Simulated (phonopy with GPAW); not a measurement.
# Atomic motion in the optical modes of HfO₂

HfO₂ (space group P4₂/nmc, No. 137), a = 3.534 Å and c = 5.087 Å. Drawn are two of the zone-centre modes. The arrows give direction and relative size of each atom's displacement. Modes computed with LDA in GPAW and phonopy by finite displacements in a 1 × 1 × 1 supercell (6 × 6 × 4 k-points for the unit cell).

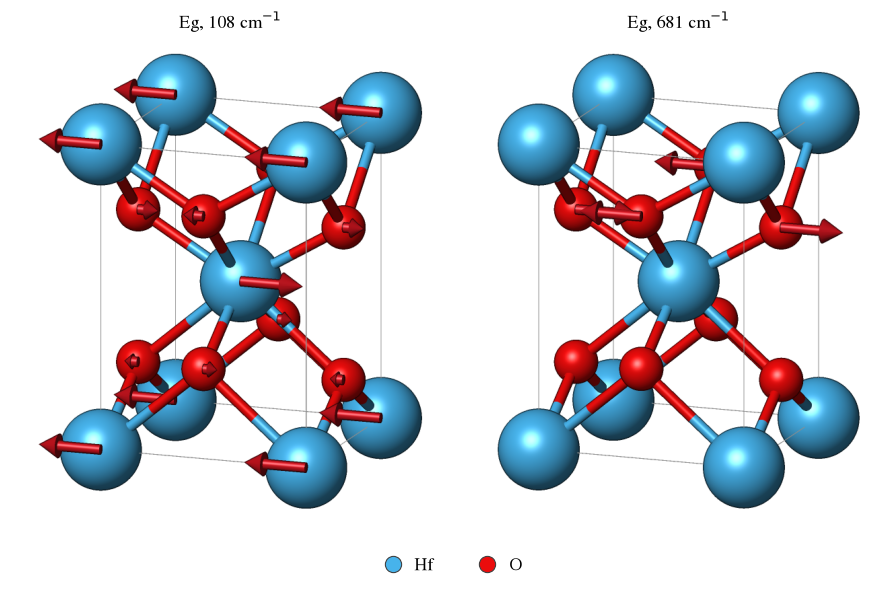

The Eg mode at 108 cm⁻¹ is twofold, so the motion can also point elsewhere; in it Hf has 99 % of the kinetic energy. The Eg mode at 681 cm⁻¹ is twofold, so the motion can also point elsewhere; in it O has 99 % of the kinetic energy.

Pure HfO₂ takes this form only at high temperature.

The run (GPAW, forces on displaced supercells, LDA, HfO2, 6 atoms, k-mesh 6×6×4, supercell 1×1×1) took 2.3 min on 4 MPI ranks of Arm Neoverse V1, shared host.
